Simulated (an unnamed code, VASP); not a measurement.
# Cross-check of GaN between VASP and the unnamed code

Wanted: the spread between two codes on one cell, functional and k mesh.

Main program and level: unnamed code; plane waves, with VASP 6.6.1 beside it; single point at PBEsol.

The database entry behind the starting cell differs from later determinations by our own check (thin film, about 0.3 % long), so it need not match the best structure at ambient conditions.

## Step 1: Starting point

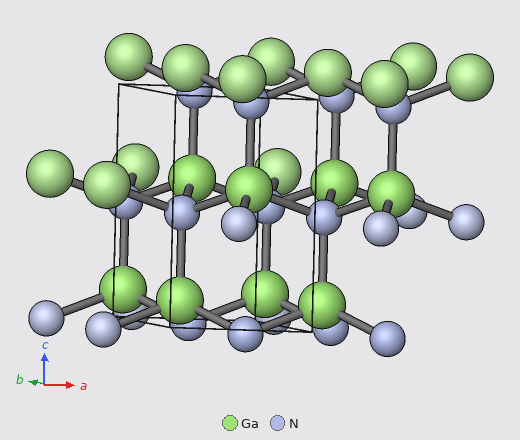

Start, viewed slightly off an axis; gallium green, nitrogen light blue. 2×2×1 cells are drawn. Some periodic images of atoms are drawn too.

Coordinates:

```cif
data_structure
_symmetry_space_group_name_H-M 'P 1'
_symmetry_Int_Tables_number 1
_cell_length_a 3.1972
_cell_length_b 3.1972
_cell_length_c 5.2070
_cell_angle_alpha 90.000
_cell_angle_beta 90.000
_cell_angle_gamma 120.000
_cell_volume 46.10
loop_
_atom_site_label
_atom_site_type_symbol
_atom_site_fract_x
_atom_site_fract_y
_atom_site_fract_z
_atom_site_occupancy
Ga1 Ga 0.33333 0.66667 0.09120 1
Ga2 Ga 0.66667 0.33333 0.59120 1
N3 N 0.33333 0.66667 0.46880 1
N4 N 0.66667 0.33333 0.96880 1
```

## Step 2: VASP: single point, PBEsol

With cell and atoms fixed, the geometry can't cause a difference; cores, projectors, grids and the points listed under the comparison can.

Lines of VASP's logs that name or quote its potential files are left out.

INCAR

```
SYSTEM = GaN
PREC = Accurate
ENCUT = 520
EDIFF = 1E-05
NELM = 100
ISMEAR = 0
SIGMA = 0.05
LREAL = .FALSE.
ALGO = Normal
GGA = PS
NBANDS = 24
LORBIT = 11
LWAVE = .FALSE.
LCHARG = .FALSE.
KPAR = 8
```

POSCAR

```
GaN
1.0
    3.1972000000      0.0000000000      0.0000000000
   -1.5986000000      2.7688564210      0.0000000000
    0.0000000000      0.0000000000      5.2070000000
Ga N
2 2
Direct
    0.3333333333      0.6666666667      0.0912000000
    0.6666666667      0.3333333333      0.5912000000
    0.3333333333      0.6666666667      0.4688000000
    0.6666666667      0.3333333333      0.9688000000
```

KPOINTS

```
Automatic mesh
0
Gamma
8 8 4
0 0 0
```

PAW data sets: Ga_d and N (PBE family, release 64).

Started as:

```sh
> mpirun -np 8 vasp_std
```

Numbers of over 12 decimals in the logs are rounded to 6 here.

What it wrote:

```text
[banner, memory and clock lines left out]
running    8 mpi-ranks, on    1 nodes
 distrk:  each k-point on    1 cores,    8 groups
 distr:  one band on    1 cores,    1 groups

 POSCAR found type information on POSCAR GaN
 POSCAR found :  2 types and       4 ions
|                                                                             |
|           W    W    AA    RRRRR   N    N  II  N    N   GGGG   !!!           |
|           W    W   A  A   R    R  NN   N  II  NN   N  G    G  !!!           |
|           W    W  A    A  R    R  N N  N  II  N N  N  G       !!!           |
|           W WW W  AAAAAA  RRRRR   N  N N  II  N  N N  G  GGG   !            |
|           WW  WW  A    A  R   R   N   NN  II  N   NN  G    G                |
|           W    W  A    A  R    R  N    N  II  N    N   GGGG   !!!           |
|                                                                             |
|     For optimal performance we recommend to set                             |
|       NCORE = 2 up to number-of-cores-per-socket                            |
|     NCORE specifies how many cores store one orbital (NPAR=cpu/NCORE).      |
|     This setting can greatly improve the performance of VASP for DFT.       |
|     The default, NCORE=1 might be grossly inefficient on modern             |
|     multi-core architectures or massively parallel machines. Do your        |
|     Unfortunately you need to use the default for GW and RPA                |
|     calculations (for HF NCORE is supported but not extensively tested      |
|     yet).                                                                   |
|                                                                             |

|                                                                             |
|               ----> ADVICE to this user running VASP <----                  |
|                                                                             |
|     You enforced a specific xc type in the INCAR file but a different       |
|     [... a line on the potential file left out ...]
|     I HOPE YOU KNOW WHAT YOU ARE DOING!                                     |
|                                                                             |

 LDA part: xc-table for (Slater+PW92), standard interpolation
 POSCAR, INCAR and KPOINTS ok, starting setup
 FFT: planning ... GRIDC
 FFT: planning ... GRID_SOFT
 FFT: planning ... GRID
 WAVECAR not read
 entering main loop
       N       E                     dE             d eps       ncg     rms          rms(c)
DAV:   1     0.260834902808E+03    0.26083E+03   -0.18397E+04  1568   0.280E+03
DAV:   2     0.858173233910E-01   -0.26075E+03   -0.25066E+03  1656   0.497E+02
DAV:   3    -0.289430960140E+02   -0.29029E+02   -0.28802E+02  1688   0.138E+02
DAV:   4    -0.298469253060E+02   -0.90383E+00   -0.90232E+00  1912   0.270E+01
DAV:   5    -0.298619479960E+02   -0.15023E-01   -0.15019E-01  1656   0.313E+00    0.102E+01
DAV:   6    -0.262465031478E+02    0.36154E+01   -0.10995E+01  2520   0.520E+01    0.307E+00
DAV:   7    -0.263103884562E+02   -0.63885E-01   -0.13682E+00  1504   0.891E+00    0.262E+00
DAV:   8    -0.262876769505E+02    0.22712E-01   -0.23333E-01  2480   0.618E+00    0.994E-01
DAV:   9    -0.262654978583E+02    0.22179E-01   -0.84379E-02  2376   0.470E+00    0.323E-01
DAV:  10    -0.262662886136E+02   -0.79076E-03   -0.48379E-03  1648   0.652E-01    0.841E-02
DAV:  11    -0.262660886734E+02    0.19994E-03   -0.13754E-03  2248   0.674E-01    0.443E-02
DAV:  12    -0.262661041279E+02   -0.15455E-04   -0.15394E-04  1544   0.865E-02    0.545E-02
DAV:  13    -0.262661152984E+02   -0.11170E-04   -0.70086E-06  1024   0.245E-02    0.672E-02
DAV:  14    -0.262661275154E+02   -0.12217E-04   -0.96253E-06   872   0.216E-02    0.826E-02
DAV:  15    -0.262661211895E+02    0.63259E-05   -0.21016E-06   824   0.158E-02
   1 F= -.26266121E+02 E0= -.26266121E+02  d E =-.189488E-15
```

From OUTCAR (step 2):

```text
ion  position               nearest neighbor table
   1  0.333  0.667  0.091-   4 1.95   4 1.95   4 1.95   3 1.97
   2  0.667  0.333  0.591-   3 1.95   3 1.95   3 1.95   4 1.97
   3  0.333  0.667  0.469-   2 1.95   2 1.95   2 1.95   1 1.97
   4  0.667  0.333  0.969-   1 1.95   1 1.95   1 1.95   2 1.97

  LATTYP: Found a hexagonal cell.
 ALAT       =     3.1972000000
 C/A-ratio  =     1.6286125360

 Subroutine GETGRP returns: Found 12 space group operations
 (whereof  6 operations were pure point group operations)

The static configuration has the point symmetry C_3v.
 The point group associated with its full space group is C_6v.

 Found     30 irreducible k-points:

   k-points           NKPTS =     30   k-points in BZ     NKDIM =     30   number of bands    NBANDS=     24

   dimension x,y,z NGX =    24 NGY =   24 NGZ =   40
   dimension x,y,z NGXF=    48 NGYF=   48 NGZF=   80

   ENCUT  =  520.0 eV  38.22 Ry    6.18 a.u.   5.94  5.94  9.68*2*pi/ulx,y,z

   NELECT =      36.0000    total number of electrons

 k-points in reciprocal lattice and weights: Automatic mesh
   0.00000000  0.00000000  0.00000000       0.004
   0.12500000  0.00000000  0.00000000       0.023
   0.25000000  0.00000000  0.00000000       0.023
   0.37500000  0.00000000  0.00000000       0.023
   0.50000000  0.00000000  0.00000000       0.012
   0.12500000  0.12500000  0.00000000       0.023
   0.25000000  0.12500000  0.00000000       0.047
   0.37500000  0.12500000  0.00000000       0.047
   0.25000000  0.25000000  0.00000000       0.023
[...]
0.25000000  0.25000000  0.50000000       0.023
   0.37500000  0.25000000  0.50000000       0.023

 average (electrostatic) potential at core
       1 -63.4118       2 -63.4118       3 -62.2298       4 -62.2298

 E-fermi :   5.3527

 k-point     1 :       0.0000    0.0000    0.0000
  band No.  band energies     occupation
    ...
     14       4.0595      2.00000
     15       4.0595      2.00000
     16       5.0651      2.00000
     17       5.0892      2.00000
     18       5.0892      2.00000
     19       6.8998      0.00000
     20       9.2035      0.00000
     21      14.1393      0.00000
     22      14.8300      0.00000
     23      14.8300      0.00000
    ...

 k-point     2 :       0.1250    0.0000    0.0000
  band No.  band energies     occupation
    ...
     14       2.9911      2.00000
     15       3.7494      2.00000
     16       3.9142      2.00000
     17       4.9092      2.00000
     18       4.9485      2.00000
     19       7.9573      0.00000
     20      10.0731      0.00000
     21      13.5760      0.00000
     22      14.0694      0.00000
     23      15.2126      0.00000
    ...

 k-point     3 :       0.2500    0.0000    0.0000
  band No.  band energies     occupation
    ...
     14       1.0818      2.00000
     15       2.2016      2.00000
     16       3.1085      2.00000
     17       4.3947      2.00000
     18       4.5875      2.00000
     19       9.2672      0.00000
     20      10.8806      0.00000
     21      12.3382      0.00000
     22      13.4724      0.00000
     23      15.0731      0.00000
    ...

  Total       -0.7332991     -0.7332991     -0.8086188      0.0000000      0.0000000      0.0000000
  in kB      -25.4878906    -25.4878906    -28.1058423      0.0000000      0.0000000      0.0000000
  external PRESSURE =     -26.3605411 kB  Pullay stress =       0.0000000 kB

  energy-cutoff  :      520.00
  volume of cell :       46.10
      direct lattice vectors                 reciprocal lattice vectors
     3.197200000  0.000000000  0.000000000     0.312773677  0.180579967  0.000000000
    -1.598600000  2.768856421  0.000000000     0.000000000  0.361159933  0.000000000
     0.000000000  0.000000000  5.207000000     0.000000000  0.000000000  0.192049165

 POSITION                                       TOTAL-FORCE (eV/Angst)
 -----------------------------------------------------------------------------------
     -0.00000      1.84590      0.47488         0.000000      0.000000      0.049651
      1.59860      0.92295      3.07838        -0.000000     -0.000000      0.049651
     -0.00000      1.84590      2.44104        -0.000000     -0.000000     -0.049651
      1.59860      0.92295      5.04454         0.000000      0.000000     -0.049651
 -----------------------------------------------------------------------------------
    total drift:                               -0.000001     -0.000002      0.001651

  FREE ENERGIE OF THE ION-ELECTRON SYSTEM (eV)
  ---------------------------------------------------
  free  energy   TOTEN  =       -26.2661211895 eV

  energy  without entropy=      -26.2661211895  energy(sigma->0) =      -26.26612119

 total charge
# of ion       s       p       d       tot
------------------------------------------
    1        0.788   0.893  10.175  11.857
    2        0.788   0.893  10.175  11.857
    3        1.217   2.499   0.000   3.716
    4        1.217   2.499   0.000   3.716
--------------------------------------------------
tot          4.011   6.784  20.351  31.146

[... 3 further parts left out ...]
```

The run ends at a pressure of -2.64 GPa, with forces up to 0.050 eV/Å.

## Step 3: unnamed code: single point, PBEsol

The unnamed code runs on its default PAW (the set named soft_2) files.

The same cell, functional, mesh and smearing now go to the unnamed code, which takes its cutoff from its data sets.

input.yaml

```yaml
crystal:
  lattice:
    - [3.1972, 0.0, 0.0]
    - [-1.5986, 2.768856421, 0.0]
    - [0.0, 0.0, 5.207]
  atoms:
    - { symbol: Ga, position: [0.3333333333, 0.6666666667, 0.0912] }
    - { symbol: Ga, position: [0.6666666667, 0.3333333333, 0.5912] }
    - { symbol: "N", position: [0.3333333333, 0.6666666667, 0.4688] }
    - { symbol: "N", position: [0.6666666667, 0.3333333333, 0.9688] }
hamiltonian:
  xc: pbesol
  pseudopotentials: { kind: paw }
kpoints:
  mp_grid: { grid: [8, 8, 4] }
scf:
  occupations: { method: gaussian, width: 0.05 }
  n_extra_bands: 5
output:
  forces: true
  stress: true
  eigenvalues: true
```

Started as:

```sh
> dft run input.yaml --threads 2 --pin off --max-ram 4608MiB --backend cpu --events-out ev --progress --plain --runs-dir out
```

What it wrote:

```text
scf.n_extra_bands = 5 over 18 filled bands (N_el = 36.0): the run solves 23 bands
Engine: dft, aarch64-unknown-linux-gnu
Pseudopotentials: kind: paw
Pseudopotential: Ga, paw, valence charge 13, recommended cutoff 420 eV (normal), Ga.paw
Pseudopotential: N, paw, valence charge 5, recommended cutoff 420 eV (normal), N.paw
Functional definition: PBEsol
  exchange = pbesol_x
  correlation = pbesol_c
Crystal: 4 atoms, lattice volume = 46.095 Å³
Basis set: ecut = 420 eV, 917 PW (Γ), exchange–correlation on 48×48×72 points (8 copies of the dense FFT grid, shifted against one another)
Bands: 23, of which v1, the nominal top of the filled ones, is band 18 counted from 1 (17 counted from 0)
Symmetry: 12 space group operations
Space group: P63mc (ITA 186), of the structure as read, at distance tolerance 3.6e-5 Å
k-points: 30 of 256 (time reversal used)
Non-local potential: Ga, projectors of the file, l = 0: 2, l = 1: 2, l = 2: 3, l = 3: 1
Non-local potential: N, projectors of the file, l = 0: 2, l = 1: 2, l = 2: 1
PAW form: soft (Blöchl's): semilocal exchange-correlation on the pseudo side does not see the compensation charge
PAW frozen core: Ga, regenerated for the run's functional, and the local potential with it (the file was generated under x = pbe(κ = 0.804, μ = 0.219515), c = pbe(β = 0.066725))
PAW frozen core: N, regenerated for the run's functional, and the local potential with it (the file was generated under x = pbe(κ = 0.804, μ = 0.219515), c = pbe(β = 0.066725))
PAW one-centre angular grid: Ga, 590 points (default); XC on 64 Gauss nodes
PAW one-centre angular grid: N, 110 points (default); XC on 64 Gauss nodes
Initial density: superposition of atomic densities (neutral atoms: chi_scale 0, normalization atom), corrected by the library's trained network
Initial wavefunctions: pseudopotential atomic-orbital guess
Functional: x = pbesol(κ = 0.804, μ = 0.123457), c = pbesol(β = 0.046)
SCF iter   1: F=—  HF=-8245.708952 eV  |F-HF|=—  |Δ(HF+E_count)|=         —  Δρ=1.27e-2  dr2=7.23e-2  ethr=1.77e-3  ⟨swp⟩=5.2  Hψ=2740  notcnv=0
preconditioner: auto → Resta (q_TF=auto, 2.618 Å⁻¹)  ε∞=4.7  [insulator: Δε(μ)=1.700 eV  Ē_g=17.023 eV  σ=0.050 eV  W_gap=1.00  n_scr=22 (ndim 8)  ℏωp=32.8 eV  f_vac=0.010  D(μ)=0.00/eV (n_scr^D=0)  ε∞_Penn≈4.7]
SCF iter   2: F=—  HF=-8245.688634 eV  |F-HF|=—  |Δ(HF+E_count)|=   2.03e-2  Δρ=1.79e-3  dr2=1.45e-3  ethr=2.01e-4  ⟨swp⟩=2.1  Hψ=1163  notcnv=0  defer=29
SCF iter   3: F=—  HF=-8245.688492 eV  |F-HF|=—  |Δ(HF+E_count)|=   1.43e-4  Δρ=8.79e-4  dr2=2.68e-4  ethr=4.02e-6  ⟨swp⟩=2.5  Hψ=995  notcnv=0  defer=30
SCF iter   4: F=—  HF=-8245.688520 eV  |F-HF|=—  |Δ(HF+E_count)|=   2.76e-5  Δρ=1.90e-4  dr2=1.70e-5  ethr=7.45e-7  ⟨swp⟩=2.3  Hψ=1223  notcnv=0  defer=30
SCF iter   5: F=—  HF=-8245.688511 eV  |F-HF|=—  |Δ(HF+E_count)|=   8.78e-6  Δρ=1.06e-4  dr2=3.39e-6  ethr=4.71e-8  ⟨swp⟩=2.0  Hψ=1196  notcnv=0  defer=30
SCF iter   6: F=—  HF=-8245.688513 eV  |F-HF|=—  |Δ(HF+E_count)|=   2.48e-6  Δρ=1.75e-5  dr2=1.00e-7  ethr=9.41e-9  ⟨swp⟩=2.6  Hψ=1199  notcnv=0  defer=30
SCF iter   7: F=-8245.688513 eV  HF=-8245.688513 eV  |F-HF|=5.76e-9  |Δ(HF+E_count)|=   5.19e-8  Δρ=3.23e-6  dr2=4.03e-9  ethr=2.78e-10  ⟨swp⟩=7.7  Hψ=2619  notcnv=0
SCF 1 converged in 7 iterations: F = -8245.688513 eV  dr2 = 4.03e-9
  greatest PAW one-centre occupation: 0.995 electrons in one spin orbital (limit 2), on the Ga atom at site 0 (counted from 0), in its partial waves of l = 2
SCF converged after 7 iterations
Free energy (F): -8245.688513 eV
Harris-Foulkes:  -8245.688513 eV  (|F-HF|=5.76e-9)
Internal energy: -8245.688513 eV  (E = F + TS)
E sigma→0 (E₀):  -8245.688513 eV
Fermi energy:    10.313829 eV
--- Per-component energies (eV) ---
  E_band       = -19.566501
  E_kinetic    = 492.430480
  E_local      = -3918.331193  (includes V_loc(G=0)·N_el)
  E_nonlocal   = 950.981223
  E_hartree    = 1798.602635
  E_xc         = -254.983311
  E_vxc        = -267.214309  (∫ρ·V_xc dr)
  E_paw        = -4152.140063  (= ΣΔE_a)
  E_vpaw       = -874.638705  (= ΣTr[D̂ρ^β])
  E_aug_tail   = 0.000094  (compensation charges beyond the density's cutoff)
  E_ewald      = -3164.030533
  E_core_change = 1.782153  (= ΣΔE_core)
  E_smearing   = -0.000000  (= −TS)
  E_closure    = 0.000000  (closes the sum)
  Σ components = -8245.688513   (vs F -8245.688513, Δ=0.00e0)
--- Forces (eV/Å), atoms counted from 1 ---
  atom   1  Ga    -0.00000000    -0.00000000     0.05075329
  atom   2  Ga     0.00000000     0.00000000     0.05075329
  atom   3  N     -0.00000000    -0.00000000    -0.05075808
  atom   4  N      0.00000000     0.00000000    -0.05075808
  max |Σ_I F_I| component: 9.57e-6 eV/Å
--- Stress (GPa, compression-positive) ---
       -2.324876       0.000000       0.000000
        0.000000      -2.324876       0.000000
        0.000000       0.000000      -2.668810
  P = ⅓ Tr σ = -2.4395 GPa (-24.395 kbar)
--- Band table (eV; the first three rows and the last of 30) ---
  k-point 0: bands = [... 14 lower, 8.3875, 9.3913, 9.4159, 9.4159, 11.2107, 13.5244, 18.4582, 19.1583, ... 1 higher]
  k-point 1: bands = [... 14 lower, 8.5320, 8.5320, 9.2588, 9.2588, 12.4266, 13.6351, 18.0654, 18.7784, ... 1 higher]
  k-point 2: bands = [... 14 lower, 8.8893, 8.8893, 8.8893, 8.8893, 13.5422, 13.5422, 17.7244, 17.7244, ... 1 higher]
  k-point 29: bands = [... 14 lower, 5.4986, 5.4986, 7.9247, 7.9247, 15.3113, 15.3113, 16.9929, 16.9929, ... 1 higher]
```

Run time: 3 s. Hardware: 2 threads of Arm Neoverse N1, shared host; peak memory 0.29 GiB.

In the SCF lines HF is the Harris–Foulkes energy and dr2 the Hartree energy of the density residual, in eV; the loop may stop once dr2 is under the threshold and the program's other checks hold. Hψ counts applications of the Hamiltonian.

The run ends at a pressure of -2.44 GPa, with forces up to 0.051 eV/Å.

## Step 4: Side by side

Known differences besides the PAW data sets themselves: the cutoff is 420 eV in the unnamed code and 520 eV in VASP; the unnamed code makes its cores anew for this functional, VASP keeps those of its PBE data sets; VASP leaves aspherical gradient terms in its spheres out (LASPH is not set), the unnamed code keeps them. Total energies have different zeros and are not compared.

Both answers:

```tsv
quantity	unnamed code	VASP	difference
pressure (GPa)	-2.44	-2.64	+0.20
gap on the k mesh (eV)	1.795	1.811	-0.016
```

Forces (eV/Å; atoms numbered as in POSCAR):

```tsv
atom	unnamed code x, y, z	VASP x, y, z
Ga1	0.000, 0.000, 0.051	0.000, 0.000, 0.050
Ga2	0.000, 0.000, 0.051	0.000, 0.000, 0.050
N3	0.000, 0.000, -0.051	0.000, 0.000, -0.050
N4	0.000, 0.000, -0.051	0.000, 0.000, -0.050
```

The forces differ by 0.6 meV/Å r.m.s., which is 2.2 % of the r.m.s. force of 0.03 eV/Å (both taken over all components). The unnamed code's pressure holds a Pulay correction of 0.52 GPa; VASP's holds none.

## Step 5: What came out

```
difference in gap on the k mesh (single point, PBEsol) : -0.016 eV
```

What this shows: The difference in gap on the k mesh is -0.016 eV (single point, PBEsol), within the 0.08 eV picked in this series as the mark of a large difference. How closely two codes agree says nothing of how well the functional describes the real material.

[Lines on the potential files, build, host, timing and source positions are cut from VASP's logs without a mark.]

[Logs are printed without paths, hosts, clocks, repeated set-up lines and the standing remarks that a program may print on its own settings, such as how far it seeks lower states.]

[Hosts, paths, dates, database ids (printed as entryN), source tags and the programs' standing remarks are cut or masked in the printed files.]
